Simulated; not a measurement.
**Si2C: a changed input and its effect**

System: Si2C (3 atoms in the cell).
Method of the first run: DFT PBE, scalar-relativistic, plane waves, PAW, spin-polarised.

The structure was made by a generator, so it may or may not be a known phase. Text and figures count atoms from 1; the logs count them from 0 in places.

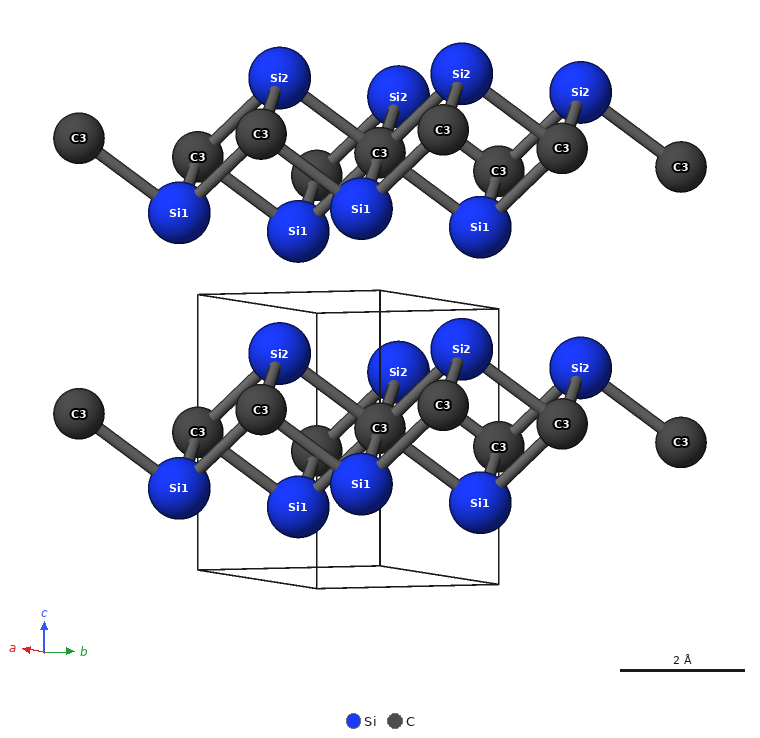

Figure 1. The input geometry (ball-and-stick view of the cell of the calculation, repeated 2 × 2 × 2, seen at an oblique angle; atoms are numbered from 1 in the order of the input). Near neighbours in the crystal (not all of them lie inside the picture): Si has 3 C at 2.07 Å; C has 6 Si at 2.07 Å.

**The input, the first run**
```yaml
crystal:
  lattice:
    - [2.99541641, 0.0, 0.0]
    - [-1.4977082, 2.5941067, 0.0]
    - [0.0, 0.0, 4.50122257]
  atoms:
    - { symbol: Si, position: [0.66666667, 0.33333333, 0.24670731] }
    - { symbol: Si, position: [0.33333333, 0.66666667, 0.75329269] }
    - { symbol: C, position: [0.0, 0.0, 0.5], spin: 1.0 }
basis:
  ecutwfc: 420
kpoints:
  mp_grid: { grid: [6, 6, 4] }
hamiltonian:
  xc: pbe
scf:
  occupations: { method: gaussian, width: 0.1 }
  lower_state_search: "off"
output:
  forces: true
  stress: true
  eigenvalues: true
  populations: true
magnetization:
  spin_polarized: true
```

Launched with:
```bash
dft run input.yaml --threads 1 --pin off --max-ram 2560MiB --backend cpu --events-out ev --progress --plain --runs-dir out
```

Hardware: 1 thread of Arm Neoverse V2, 256 GiB of memory available, shared host.

**Output, shortened to warnings, some set-up lines, iterations and results (the first run)**
```
WARN: the starting moments were not kept: the SCF closed with an absolute magnetisation of 2.9e-6 μB, where they sum to 1 μB in size (1 site). That is at most 0.1 of that sum. Measured as dr2_m measures the in/out step, that magnetisation stands 7.8e-13 eV from none, at or under the dr2_threshold of 1.0e-7 eV: it is no larger than a step whose dr2_m would equal this threshold. The system may hold …
Basis set: ecut = 420 eV, 651 PW (Γ), exchange–correlation on 48×48×64 points (8 copies of the dense FFT grid, shifted against one another)
Symmetry: 12 space group operations
k-points: 24 of 144
Initial density: superposition of atomic densities (chi_scale 0.1, normalization cell, long waves kept (reshape's long-wave potential 0.03 eV rms))
[...]
SCF iter   1: F=—  HF=-1521.032368 eV  |F-HF|=—  |Δ(HF+E_count)|=         —  Δρ=6.20e-2 (↑2.67e-2 ↓6.20e-2)  dr2=3.08e0  dr2_m=2.03e-1  M=0.202 μB ∫|m|=0.239 μB  β_m=0.30  …
SCF iter   2: F=—  HF=-1520.603162 eV  |F-HF|=—  |Δ(HF+E_count)|=   4.29e-1  Δρ=3.97e-2 (↑1.74e-2 ↓3.97e-2)  dr2=1.04e0  dr2_m=1.17e-1  M=0.143 μB ∫|m|=0.177 μB  β_m=0.30  …
SCF iter   3: F=—  HF=-1520.397519 eV  |F-HF|=—  |Δ(HF+E_count)|=   2.06e-1  Δρ=1.71e-2 (↑1.71e-2 ↓1.54e-2)  dr2=4.09e-2  dr2_m=6.67e-2  M=0.149 μB ∫|m|=0.168 μB  β_m=0.30  …
SCF iter   4: F=—  HF=-1520.421308 eV  |F-HF|=—  |Δ(HF+E_count)|=   2.38e-2  Δρ=1.15e-2 (↑1.15e-2 ↓1.06e-2)  dr2=2.22e-3  dr2_m=3.83e-2  M=0.127 μB ∫|m|=0.143 μB  β_m=0.30  …
SCF iter   5: F=—  HF=-1520.437114 eV  |F-HF|=—  |Δ(HF+E_count)|=   1.58e-2  Δρ=8.43e-3 (↑8.43e-3 ↓8.37e-3)  dr2=7.63e-5  dr2_m=2.26e-2  M=0.106 μB ∫|m|=0.119 μB  β_m=0.30  …
[... 7 lines ...]
SCF iter  13: F=—  HF=-1520.459964 eV  |F-HF|=—  |Δ(HF+E_count)|=   3.22e-6  Δρ=2.72e-5 (↑2.72e-5 ↓2.64e-5)  dr2=4.55e-9  dr2_m=2.30e-7  M=0.002 μB ∫|m|=0.002 μB  β_m=0.90  …
SCF iter  14: F=-1520.459965 eV  HF=-1520.459965 eV  |F-HF|=9.27e-9  |Δ(HF+E_count)|=   1.03e-6  Δρ=3.69e-6 (↑3.69e-6 ↓3.63e-6)  dr2=3.57e-11  dr2_m=4.29e-9  M=0.000 μB …
SCF iter  15: F=-1520.459965 eV  HF=-1520.459965 eV  |F-HF|=1.45e-10  |Δ(HF+E_count)|=   2.21e-8  Δρ=4.19e-7 (↑3.92e-7 ↓4.19e-7)  dr2=4.15e-12  dr2_m=5.19e-11  M=0.000 μB …
SCF iter  16: F=-1520.459965 eV  HF=-1520.459965 eV  |F-HF|=2.05e-12  |Δ(HF+E_count)|=  2.76e-10  Δρ=5.58e-8 (↑5.58e-8 ↓3.53e-8)  dr2=5.86e-13  dr2_m=5.76e-13  M=0.000 μB …
SCF 1 converged in 16 iterations: F = -1520.459965 eV  dr2 = 5.86e-13
SCF converged after 16 iterations
Magnetization: 0.0000 μB (6.0000 up, 6.0000 down)
Absolute magnetization: 0.0000 μB (∫|ρ↑−ρ↓|, with the PAW one-centre terms)
Spin contamination: 0.0000 ħ² per cell (⟨S²⟩ above its minimum at these occupations)
Per-site moments (μB) at R_I (Å): [(3.7208527830781544e-7, 0.8544555781940188), (3.7208527828190544e-7, 0.8544555781940188), (1.6211079602311896e-7, 0.8544555781940188)]
Free energy (F): -1520.459965 eV
Harris-Foulkes:  -1520.459965 eV  (|F-HF|=2.05e-12)
Internal energy: -1520.449198 eV  (E = F + TS)
E sigma→0 (E₀):  -1520.454581 eV
Entropy (-TS):   -0.010767 eV (-3.589 meV/atom)
Fermi energy:    11.588501 eV
--- Per-component energies (eV) ---
  E_band       = 51.683953
  E_kinetic    = 172.276740
  E_local      = -116.422777  (includes V_loc(G=0)·N_el)
  E_nonlocal   = 76.593259
  E_hartree    = 42.506248
  E_xc         = -160.444755
  E_vxc        = -155.811352  (∫ρ·V_xc dr)
  E_paw        = -1123.120568  (= ΣΔE_a)
  E_vpaw       = -9.964434  (= ΣTr[D̂ρ^β])
  E_aug_tail   = 0.000022  (compensation charges beyond the density's cutoff)
  E_ewald      = -411.837367
  E_smearing   = -0.010767  (= −TS)
  E_closure    = 0.000000  (closes the sum)
  Σ components = -1520.459965   (vs F -1520.459965, Δ=0.00e0)
--- Forces (eV/Å), atoms counted from 1 ---
  atom   1  Si     0.00000000    -0.00000000    -1.48693546
  atom   2  Si    -0.00000000     0.00000000     1.48693546
  atom   3  C      0.00000000     0.00000000     0.00000000
  max |Σ_I F_I| component: 2.22e-16 eV/Å
--- Stress (GPa, compression-positive) ---
       -2.554182       0.000000       0.000000
       -0.000000      -2.554182       0.000000
       -0.000000       0.000000      -4.926126
  P = ⅓ Tr σ = -3.3448 GPa (-33.448 kbar)
--- Löwdin populations: 3 sites ---
  site symbol       q [e]    m [muB]
     0     Si      3.4565     0.0000
     1     Si      3.4565     0.0000
     2      C      4.9019     0.0000
  spilling = 0.015431 (of n_electrons = 12.000000)
```

The input of the second run differs as follows (lines with − go, lines with + come):
```diff
-    - [2.99541641, 0.0, 0.0]
-    - [-1.4977082, 2.5941067, 0.0]
-    - [0.0, 0.0, 4.50122257]
+    - [2.9668441102, 0.0, 0.0]
+    - [-1.4834220551, 2.5693623685, 0.0]
+    - [0.0, 0.0, 4.2437413896]
-    - { symbol: Si, position: [0.66666667, 0.33333333, 0.24670731] }
-    - { symbol: Si, position: [0.33333333, 0.66666667, 0.75329269] }
+    - { symbol: Si, position: [0.6666666667, 0.3333333333, 0.2246344678] }
+    - { symbol: Si, position: [0.3333333333, 0.6666666667, 0.7753655322] }
```

Predict how the results change.

With the same functional and potentials, the second run lies 75.6 meV per atom lower. The pressure goes from −3.34 to 0.08 GPa. The largest force goes from 1.487 to 0.021 eV/Å. The volume per atom goes from 11.66 to 10.78 Å³. The SCF takes 15 iterations against 16. The plane waves at Γ go from 651 to 615.

**Output, shortened to warnings, some set-up lines, iterations and results (the second run)**
```
WARN: the starting moments were not kept: the SCF closed with an absolute magnetisation of 8.3e-6 μB, where they sum to 1 μB in size (1 site). That is at most 0.1 of that sum. Measured as dr2_m measures the in/out step, that magnetisation stands 7.4e-12 eV from none, at or under the dr2_threshold of 1.0e-7 eV: it is no larger than a step whose dr2_m would equal this threshold. The system may hold …
Basis set: ecut = 420 eV, 615 PW (Γ), exchange–correlation on 40×40×60 points (8 copies of the dense FFT grid, shifted against one another)
Symmetry: 12 space group operations
k-points: 24 of 144
Initial density: superposition of atomic densities (chi_scale 0.1, normalization cell, long waves kept (reshape's long-wave potential 0.02 eV rms))
[...]
SCF iter   1: F=—  HF=-1521.217945 eV  |F-HF|=—  |Δ(HF+E_count)|=         —  Δρ=6.49e-2 (↑2.94e-2 ↓6.49e-2)  dr2=2.93e0  dr2_m=2.13e-1  M=0.182 μB ∫|m|=0.228 μB  β_m=0.30  …
SCF iter   2: F=—  HF=-1520.821731 eV  |F-HF|=—  |Δ(HF+E_count)|=   3.96e-1  Δρ=4.18e-2 (↑1.95e-2 ↓4.18e-2)  dr2=1.01e0  dr2_m=1.22e-1  M=0.117 μB ∫|m|=0.160 μB  β_m=0.30  …
SCF iter   3: F=—  HF=-1520.621937 eV  |F-HF|=—  |Δ(HF+E_count)|=   2.00e-1  Δρ=1.79e-2 (↑1.79e-2 ↓1.67e-2)  dr2=4.19e-2  dr2_m=7.13e-2  M=0.077 μB ∫|m|=0.122 μB  β_m=0.30  …
SCF iter   4: F=—  HF=-1520.647917 eV  |F-HF|=—  |Δ(HF+E_count)|=   2.60e-2  Δρ=1.25e-2 (↑1.25e-2 ↓1.12e-2)  dr2=2.61e-3  dr2_m=4.06e-2  M=0.057 μB ∫|m|=0.096 μB  β_m=0.30  …
SCF iter   5: F=—  HF=-1520.664221 eV  |F-HF|=—  |Δ(HF+E_count)|=   1.63e-2  Δρ=9.09e-3 (↑9.09e-3 ↓8.72e-3)  dr2=3.71e-4  dr2_m=2.34e-2  M=0.043 μB ∫|m|=0.076 μB  β_m=0.30  …
[... 6 lines ...]
SCF iter  12: F=-1520.686617 eV  HF=-1520.686617 eV  |F-HF|=1.43e-8  |Δ(HF+E_count)|=   3.59e-7  Δρ=4.67e-6 (↑4.67e-6 ↓4.54e-6)  dr2=1.29e-9  dr2_m=6.06e-9  M=0.000 μB …
SCF iter  13: F=-1520.686617 eV  HF=-1520.686617 eV  |F-HF|=1.49e-9  |Δ(HF+E_count)|=   2.17e-8  Δρ=1.77e-6 (↑1.69e-6 ↓1.77e-6)  dr2=7.05e-10  dr2_m=7.70e-10  M=0.000 μB …
SCF iter  14: F=-1520.686617 eV  HF=-1520.686617 eV  |F-HF|=2.58e-10  |Δ(HF+E_count)|=   2.99e-9  Δρ=5.93e-7 (↑5.84e-7 ↓5.93e-7)  dr2=5.42e-12  dr2_m=1.02e-10  M=0.000 μB …
SCF iter  15: F=-1520.686617 eV  HF=-1520.686617 eV  |F-HF|=2.11e-11  |Δ(HF+E_count)|=  4.86e-10  Δρ=1.67e-7 (↑1.67e-7 ↓1.63e-7)  dr2=6.52e-13  dr2_m=7.99e-12  M=0.000 μB …
SCF 1 converged in 15 iterations: F = -1520.686617 eV  dr2 = 6.52e-13
SCF converged after 15 iterations
Magnetization: 0.0000 μB (6.0000 up, 6.0000 down)
Absolute magnetization: 0.0000 μB (∫|ρ↑−ρ↓|, with the PAW one-centre terms)
Spin contamination: 0.0000 ħ² per cell (⟨S²⟩ above its minimum at these occupations)
Per-site moments (μB) at R_I (Å): [(1.1935662645677284e-6, 0.8553418139631765), (1.1935662645761108e-6, 0.8553418139631765), (-3.833481298547485e-7, 0.8553418139631765)]
Free energy (F): -1520.686617 eV
Harris-Foulkes:  -1520.686617 eV  (|F-HF|=2.11e-11)
Internal energy: -1520.681163 eV  (E = F + TS)
E sigma→0 (E₀):  -1520.683890 eV
Entropy (-TS):   -0.005455 eV (-1.818 meV/atom)
Fermi energy:    12.571804 eV
--- Per-component energies (eV) ---
  E_band       = 63.519540
  E_kinetic    = 175.907202
  E_local      = -85.854973  (includes V_loc(G=0)·N_el)
  E_nonlocal   = 76.173833
  E_hartree    = 32.586229
  E_xc         = -161.672814
  E_vxc        = -157.529705  (∫ρ·V_xc dr)
  E_paw        = -1123.514612  (= ΣΔE_a)
  E_vpaw       = -10.349292  (= ΣTr[D̂ρ^β])
  E_aug_tail   = 0.000019  (compensation charges beyond the density's cutoff)
  E_ewald      = -434.306046
  E_smearing   = -0.005455  (= −TS)
  E_closure    = 0.000000  (closes the sum)
  Σ components = -1520.686617   (vs F -1520.686617, Δ=0.00e0)
--- Forces (eV/Å), atoms counted from 1 ---
  atom   1  Si     0.00000000     0.00000000    -0.02056511
  atom   2  Si     0.00000000    -0.00000000     0.02056511
  atom   3  C      0.00000000    -0.00000000     0.00000000
  max |Σ_I F_I| component: 6.57e-32 eV/Å
--- Stress (GPa, compression-positive) ---
        0.057071       0.000000       0.000000
       -0.000000       0.057071       0.000000
        0.000000       0.000000       0.121533
  P = ⅓ Tr σ = 0.0786 GPa (0.786 kbar)
--- Löwdin populations: 3 sites ---
  site symbol       q [e]    m [muB]
     0     Si      3.4408     0.0000
     1     Si      3.4408     0.0000
     2      C      4.9167    -0.0000
  spilling = 0.016810 (of n_electrons = 12.000000)
```

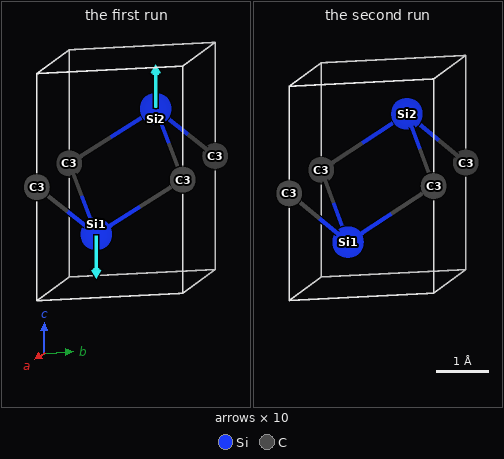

Figure 2. The two input geometries at one scale (ball-and-stick view of the cell of the calculation, seen slightly off an axis). The teal arrows on the first give the shifts of the atoms relative to the cell, with their mean removed, magnified 10 times. The largest moves relative to the cell, 0.094 Å, are those of Si1 and Si2. C stays in place. (The mean shift of all atoms is removed.) The volume changes by −7.5 %, with a = b 2.995 → 2.967 Å (−1.0 %), c 4.501 → 4.244 Å (−5.7 %). Among the contacts that change: Si1–Si2 2.815 → 2.563 Å.

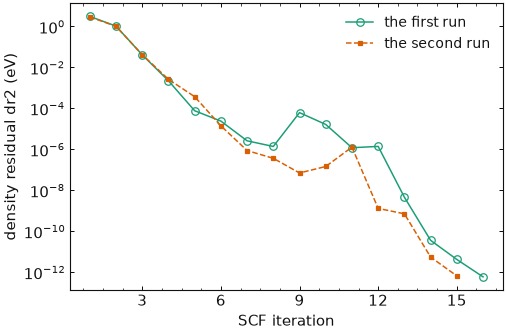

Figure 3. Convergence of the two runs: density residual dr2 against the SCF iteration. The first run takes 16 iterations in all, and the second run takes 15.

**The two runs side by side**

| quantity | the first run | the second run |
| --- | --- | --- |
| outcome | converged | converged |
| free energy per atom (eV) | −506.8200 | −506.8955 |
| energy per atom, smearing taken to zero (eV) | −506.8182 | −506.8946 |
| gap on the mesh (eV) | 0.00 | 0.00 |
| net moment of the cell (μB) | 0.00 | 0.00 |
| absolute moment of the cell (μB) | 0.00 | 0.00 |
| pressure (GPa) | −3.34 | 0.08 |
| volume per atom (Å³) | 11.66 | 10.78 |
| largest force (eV/Å) | 1.487 | 0.021 |
| SCF iterations | 16 | 15 |
| irreducible k-points | 24 | 24 |
| plane waves at Γ | 651 | 615 |
| wall time (shared host) | 2.9 s | 2.5 s |

For both runs: Warnings: some starting moments were not kept.
